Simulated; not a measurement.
# Single-point calculation, with input and output: InAs

- system: InAs (F-43m, 2 atoms in the cell)
- method: DFT, LDA, PAW with the program's default frozen-core files, scalar-relativistic; levels and slopes on a fine mesh, independent-particle optical spectra, no spin polarisation

The structure derives from an entry of the Crystallography Open Database. It belongs to a series of runs on one base structure; here: PAW files in place of LAPW.

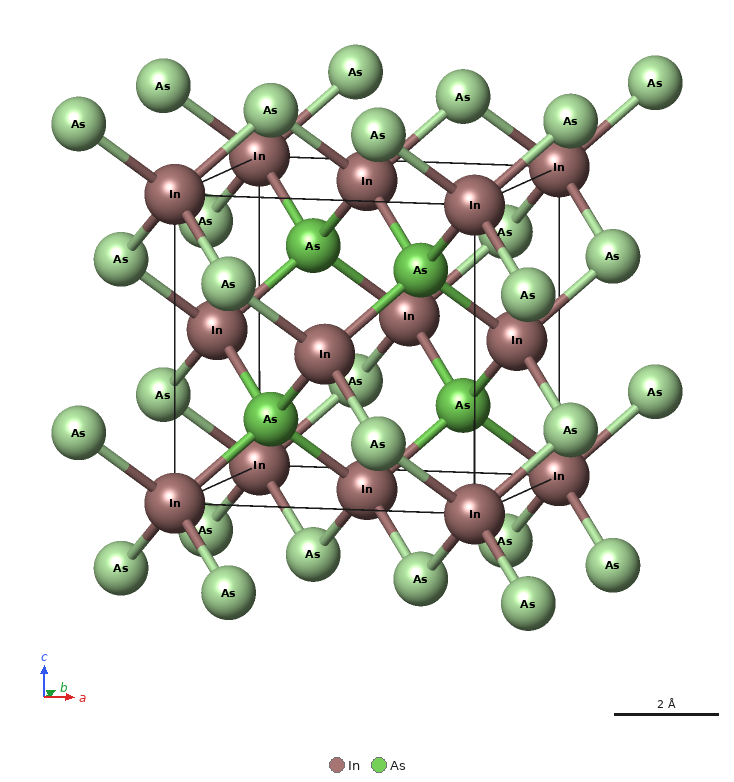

Fig. 1: The input geometry (ball-and-stick view of the cell 4 times as large as that of the calculation, set on its symmetry axes, seen slightly off an axis; neighbours outside the cell are drawn fainter). Near neighbours in the crystal (not all of them lie inside the picture): In has 4 As at 2.61 Å; As has 4 In at 2.61 Å.

**Input file**
```yaml
crystal:
  lattice:
    - [0.0, 3.01305407514, 3.01305407514]
    - [3.01305407514, 0.0, 3.01305407514]
    - [3.01305407514, 3.01305407514, 0.0]
  atoms:
    - { symbol: In, position: [0.0, 0.0, 0.0] }
    - { symbol: As, position: [0.75, 0.75, 0.75] }
kpoints:
  mp_grid: { grid: [10, 10, 10] }
scf:
  occupations: { method: fermi_dirac, width: 0.08 }
hamiltonian:
  xc: lda
  pseudopotentials: { kind: paw }
output:
  forces: true
  stress: true
  eigenvalues: true
  eigenstates:
    nscf_kmesh: { grid: [16, 16, 16] }
    de_dk: true
    e_range: [-14, 14]
  optics:
    e_range: [0, 25]
    de: 0.2
    sigma: 0.25
    bands: { spectra_wanted_up_to: 25 }
    nscf_kmesh: { grid: [16, 16, 16] }
    drude_damping: 0.2
checkpoint:
  write: ck
  write_wavefunctions: false
```

Run on 1 thread of Intel Xeon (Sapphire Rapids), 16 GiB of memory available, shared host.

Launched with:
```bash
dft run input.yaml --threads 1 --pin off --max-ram 3072MiB --backend cpu --events-out ev --progress --plain --runs-dir out
```

**The program's output**
```
Engine: dft, x86_64-unknown-linux-gnu
Pseudopotentials: kind: paw
Pseudopotential: In, paw, valence charge 13, recommended cutoff 420 eV (normal), In.paw
Pseudopotential: As, paw, valence charge 15, recommended cutoff 420 eV (normal), As.paw
Functional definition: SPW92
  exchange = slater_x
  correlation = pw_c
Crystal: 2 atoms, lattice volume = 54.708 Å³
Basis set: ecut = 420 eV, 1067 PW (Γ)
Bands: 18, of which v1, the nominal top of the filled ones, is band 14 counted from 1 (13 counted from 0)
Symmetry: 24 space group operations
Space group: F-43m (ITA 216), of the structure as read, at distance tolerance 3.8e-5 Å
k-points: 47 of 1000 (time reversal used)
Non-local potential: In, projectors of the file, l = 0: 2, l = 1: 2, l = 2: 2, l = 3: 2
Non-local potential: As, projectors of the file, l = 0: 2, l = 1: 2, l = 2: 3, l = 3: 1
PAW form: soft (Blöchl's): semilocal exchange-correlation on the pseudo side does not see the compensation charge
PAW frozen core: In, regenerated for the run's functional, and the local potential with it (the file was generated under x = pbe(κ = 0.804, μ = 0.2195149727645171), c = pbe(β = 0.06672455060314922))
PAW frozen core: As, regenerated for the run's functional, and the local potential with it (the file was generated under x = pbe(κ = 0.804, μ = 0.2195149727645171), c = pbe(β = 0.06672455060314922))
PAW one-centre angular grid: In, 590 points (default); XC on 64 Gauss nodes
PAW one-centre angular grid: As, 590 points (default); XC on 64 Gauss nodes
Initial density: superposition of atomic densities (neutral atoms: chi_scale 0, normalization atom), corrected by the library's trained network
Initial wavefunctions: pseudopotential atomic-orbital guess
Functional: x = slater, c = lda
SCF iter   1: F=—  HF=-10231.253705 eV  |F-HF|=—  |Δ(HF+E_count)|=         —  Δρ=7.05e-3  dr2=2.19e-2  ethr=1.77e-3  ⟨swp⟩=5.9  Hψ=4335  notcnv=0
preconditioner: auto → none  [insulator: Δε(μ)=0.759 eV  Ē_g=14.626 eV  σ=0.080 eV  W_gap=0.88  n_scr=14 (ndim 8)  ℏωp=21.3 eV  f_vac=0.105  D(μ)=0.02/eV (n_scr^D=0)  ε∞_Penn≈3.1]
SCF iter   2: F=—  HF=-10231.245768 eV  |F-HF|=—  |Δ(HF+E_count)|=   7.94e-3  Δρ=2.41e-3  dr2=1.46e-3  ethr=7.83e-5  ⟨swp⟩=3.0  Hψ=1832  notcnv=0
SCF iter   3: F=—  HF=-10231.245561 eV  |F-HF|=—  |Δ(HF+E_count)|=   2.07e-4  Δρ=7.47e-4  dr2=2.05e-4  ethr=5.22e-6  ⟨swp⟩=2.9  Hψ=1620  notcnv=0
SCF iter   4: F=—  HF=-10231.245527 eV  |F-HF|=—  |Δ(HF+E_count)|=   3.42e-5  Δρ=2.41e-4  dr2=1.99e-5  ethr=7.33e-7  ⟨swp⟩=2.8  Hψ=1497  notcnv=0
SCF iter   5: F=—  HF=-10231.245524 eV  |F-HF|=—  |Δ(HF+E_count)|=   2.75e-6  Δρ=1.95e-5  dr2=1.56e-7  ethr=7.11e-8  ⟨swp⟩=2.5  Hψ=1285  notcnv=0
SCF iter   6: F=—  HF=-10231.245523 eV  |F-HF|=—  |Δ(HF+E_count)|=   1.02e-6  Δρ=4.71e-6  dr2=1.18e-8  ethr=5.56e-10  ⟨swp⟩=2.2  Hψ=1237  notcnv=0
SCF iter   7: F=—  HF=-10231.245523 eV  |F-HF|=—  |Δ(HF+E_count)|=  8.29e-10  Δρ=5.81e-7  dr2=1.12e-10  ethr=4.21e-11  ⟨swp⟩=2.3  Hψ=1108  notcnv=0
SCF iter   8: F=-10231.245523 eV  HF=-10231.245523 eV  |F-HF|=7.28e-12  |Δ(HF+E_count)|=  2.18e-11  Δρ=6.42e-8  dr2=9.34e-13  ethr=1.00e-12  ⟨swp⟩=6.0  Hψ=3777  notcnv=0
SCF 1 converged in 8 iterations: F = -10231.245523 eV  dr2 = 9.34e-13
  greatest PAW one-centre occupation: 0.999 electrons in one spin orbital (limit 2), on the As atom at site 1 (counted from 0), in its partial waves of l = 2
```

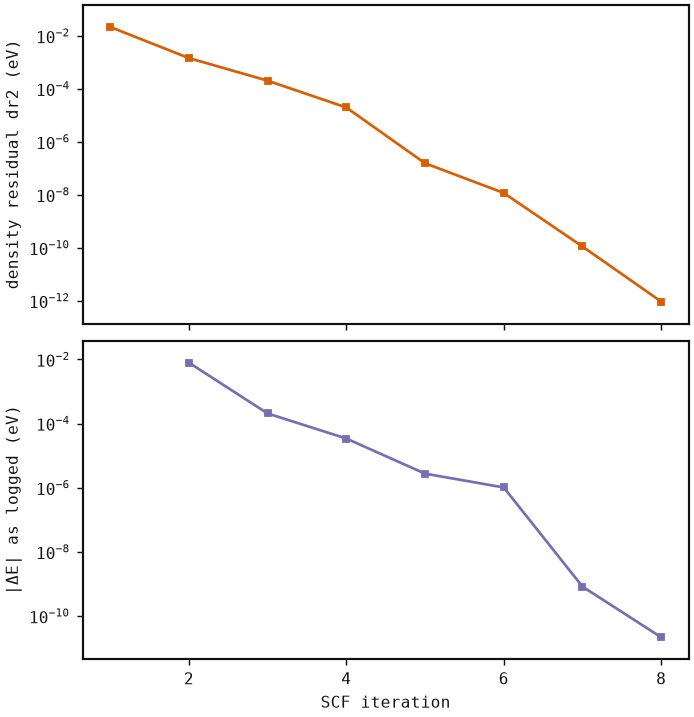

Fig. 2: Convergence of the self-consistent field: density residual dr2 and size of the energy change against the SCF iteration. The residual falls at every step.

```
NSCF: frozen V_eff on 145 k-points
Optics k sum: 0 of 145 k-points
Optics k sum: 8 of 145 k-points
Optics k sum: 15 of 145 k-points
Optics k sum: 22 of 145 k-points
Optics k sum: 29 of 145 k-points
Optics k sum: 37 of 145 k-points
Optics k sum: 44 of 145 k-points
Optics k sum: 51 of 145 k-points
Optics k sum: 58 of 145 k-points
Optics k sum: 66 of 145 k-points
Optics k sum: 73 of 145 k-points
Optics k sum: 80 of 145 k-points
Optics k sum: 87 of 145 k-points
Optics k sum: 95 of 145 k-points
Optics k sum: 102 of 145 k-points
Optics k sum: 109 of 145 k-points
Optics k sum: 116 of 145 k-points
Optics k sum: 124 of 145 k-points
Optics k sum: 131 of 145 k-points
Optics k sum: 138 of 145 k-points
Optics k sum: 145 of 145 k-points
Optics k sum: 0 of 145 k-points
Optics k sum: 8 of 145 k-points
Optics k sum: 15 of 145 k-points
Optics k sum: 22 of 145 k-points
Optics k sum: 29 of 145 k-points
Optics k sum: 37 of 145 k-points
Optics k sum: 44 of 145 k-points
Optics k sum: 51 of 145 k-points
Optics k sum: 58 of 145 k-points
Optics k sum: 66 of 145 k-points
Optics k sum: 73 of 145 k-points
Optics k sum: 80 of 145 k-points
Optics k sum: 87 of 145 k-points
Optics k sum: 95 of 145 k-points
Optics k sum: 102 of 145 k-points
Optics k sum: 109 of 145 k-points
Optics k sum: 116 of 145 k-points
Optics k sum: 124 of 145 k-points
Optics k sum: 131 of 145 k-points
Optics k sum: 138 of 145 k-points
Optics k sum: 145 of 145 k-points
Optics k sum: 0 of 145 k-points
Optics k sum: 8 of 145 k-points
Optics k sum: 15 of 145 k-points
Optics k sum: 22 of 145 k-points
Optics k sum: 29 of 145 k-points
Optics k sum: 37 of 145 k-points
Optics k sum: 44 of 145 k-points
Optics k sum: 51 of 145 k-points
Optics k sum: 58 of 145 k-points
Optics k sum: 66 of 145 k-points
Optics k sum: 73 of 145 k-points
Optics k sum: 80 of 145 k-points
Optics k sum: 87 of 145 k-points
Optics k sum: 95 of 145 k-points
Optics k sum: 102 of 145 k-points
Optics k sum: 109 of 145 k-points
Optics k sum: 116 of 145 k-points
Optics k sum: 124 of 145 k-points
Optics k sum: 131 of 145 k-points
Optics k sum: 138 of 145 k-points
Optics k sum: 145 of 145 k-points
NSCF: frozen V_eff on 145 k-points
output.optics: what the bands over the 55 summed would add to eps1, eps2 and the energy-loss function is held between a lower and an upper bound (5 Lanczos steps). eps1, eps2 and their loss function (loss_summed_bands) are given on every row as the summed bands alone make them. Along an axis, on a row where the two bounds hold the loss function to about 1 % of the greater of itself and 0.5 % of |1/eps|, its cell (loss_completed) is given, with the completed eps1 and eps2 that it is formed of (a cell that is left empty reads nan in the table and null in the record). The two bounds hold it so along every axis on all 125 rows up to 25.000 eV. The run works to bound the rows up to 25.000 eV and no higher ones: a peak of the loss function over that energy may be left empty with no warning. To have the run work for it, set output.optics.bands.spectra_wanted_up_to to a higher energy. perfect_screening_sum, loss_f_sum_n_eff and, beside carriers, perfect_screening_limit are those of loss_summed_bands: over the bounded function the two sums would run over rows that are not all bounded, and lack what the bands left out lay past the top of the energy grid. Bounded is said of the bands left out alone, which are those that the basis at basis.ecutwfc holds: it says nothing of that cutoff, of the k-point mesh, of what the sum inside its cells errs by (eps2_relative_error), of the factors of all_electron_strengths, nor of how far the SCF is converged. The bands left out are taken at the k-points, and what their mean over the points' cells stands off that by is in neither bound: the run's estimate of it, which the test of a row counts in, is 0.02 % of |eps| at the most among the values given; where the mean stood off by over 0.5 % the points' spread read 0.1 to 3 times that
SCF converged after 8 iterations
Free energy (F): -10231.245523 eV
Harris-Foulkes:  -10231.245523 eV  (|F-HF|=7.28e-12)
Internal energy: -10231.244815 eV  (E = F + TS)
E sigma→0 (E₀):  -10231.245169 eV
Entropy (-TS):   -0.000708 eV (-0.354 meV/atom)
Fermi energy:    7.835764 eV
--- Per-component energies (eV) ---
  E_band       = -318.896269
  E_kinetic    = 348.496387
  E_local      = -3271.524938  (includes V_loc(G=0)·N_el)
  E_nonlocal   = -295.001481
  E_hartree    = 1578.736818
  E_xc         = -292.598990
  E_vxc        = -180.852391  (∫ρ·V_xc dr)
  E_paw        = -5769.763615  (= ΣΔE_a)
  E_vpaw       = -77.487500  (= ΣTr[D̂ρ^β])
  E_aug_tail   = 0.000036  (compensation charges beyond the density's cutoff)
  E_ewald      = -2531.948798
  E_core_change = 2.359766  (= ΣΔE_core)
  E_smearing   = -0.000708  (= −TS)
  E_closure    = 0.000000  (closes the sum)
  Σ components = -10231.245523   (vs F -10231.245523, Δ=0.00e0)
--- Forces (eV/Å), atoms counted from 1 ---
  atom   1  In    -0.00000000     0.00000000     0.00000000
  atom   2  As     0.00000000     0.00000000     0.00000000
  max |Σ_I F_I| component: 1.67e-16 eV/Å
--- Stress (GPa, compression-positive) ---
       -0.001277       0.000000       0.000000
       -0.000000      -0.001277       0.000000
        0.000000       0.000000      -0.001277
  P = ⅓ Tr σ = -0.0013 GPa (-0.013 kbar)
--- Band table (eV; the first three rows and the last of 47) ---
  k-point 0: bands = ["-27.4907", "-27.4907", "-27.4907", "-27.4823", "-27.4823", "-6.6862", "-6.6862", "-6.6862", "-6.5532", "-6.5532", "-4.3328", "7.2845", "7.6731", "7.6731", "7.6731", "11.5122", "11.5122", "11.5122"]
  k-point 1: bands = ["-27.4907", "-27.4906", "-27.4906", "-27.4822", "-27.4822", "-6.7012", "-6.6821", "-6.6821", "-6.5533", "-6.5533", "-4.2257", "6.0602", "7.5404", "7.5404", "8.5176", "11.5671", "11.7051", "11.7051"]
  k-point 2: bands = ["-27.4907", "-27.4906", "-27.4906", "-27.4822", "-27.4822", "-6.7381", "-6.6722", "-6.6722", "-6.5530", "-6.5530", "-3.9222", "4.5806", "7.2436", "7.2436", "8.8230", "12.0911", "12.0911", "12.1932"]
  k-point 46: bands = ["-27.4908", "-27.4905", "-27.4902", "-27.4822", "-27.4819", "-6.8632", "-6.6299", "-6.6076", "-6.5729", "-6.5428", "-2.2210", "1.8318", "4.7064", "4.7701", "11.2148", "11.4699", "13.3298", "14.0688"]
--- Fermi surface from the table of eigenstates not read: on its mesh, or on one of the eight of every second point, the electrons fill whole bands (an insulator's do; a metal wants a denser output.eigenstates.nscf_kmesh) ---
```

**Summary**

| quantity | value |
| --- | --- |
| outcome | converged |
| space group (tolerance 0.01 Å) | F-43m (216) |
| electrons treated | 28 |
| free energy | −10231.2455 eV |
| Fermi energy | 7.836 eV |
| pressure | 0.00 GPa |
| largest force (length of the vector) | under 0.001 eV/Å |
| wall time | 2.2 min |
| peak memory | 1.1 GiB |

**Notes**

Warnings of the run: the optical spectrum is taken on partly filled bands.
